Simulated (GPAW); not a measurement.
# Match the bands to the compounds

MoSe₂ and MoTe₂ in one structure type (P6₃/mmc), both calculated in GPAW with the PBE functional. They differ in one element alone, Se and Te, which stand in one column of the periodic table. Each panel has its zero at its own valence-band top.

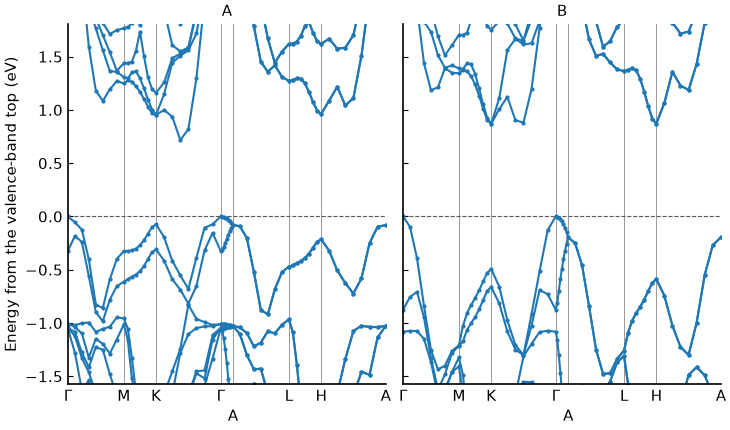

**Which panel shows which compound? The gap falls down the column in these runs.**

A is MoTe₂ and B is MoSe₂.

| compound | a (Å) | gap on the path (eV) | kind | valence top | conduction bottom |
| --- | --- | --- | --- | --- | --- |
| MoSe₂ | 3.29 | 0.87 | indirect | Γ | K |
| MoTe₂ | 3.52 | 0.72 | indirect | Γ | between K and Γ (about 38 % of the way from K) |

Both gaps are indirect on this path. Spin–orbit coupling is left out, which matters most for the heaviest of them.

Measured cost of this study's runs, whether or not they are used above (GPAW, PBE, 6 atoms, cutoff 450 eV), all on 4 MPI ranks of Intel Xeon Platinum 8259CL at 2.50GHz (Skylake/Cascade Lake), shared host:

| run | formula | k-mesh | wall time |
| --- | --- | --- | --- |
| SCF | MoSe2 | 9×9×2 | 19 s |
| bands | MoSe2 | – | 33 s |
| SCF | Te2Mo | 6×6×2 | 28 s |
| bands | Te2Mo | – | 75 s |

Each time is that of one step. Some steps read the files of earlier runs, which need not all be listed here.
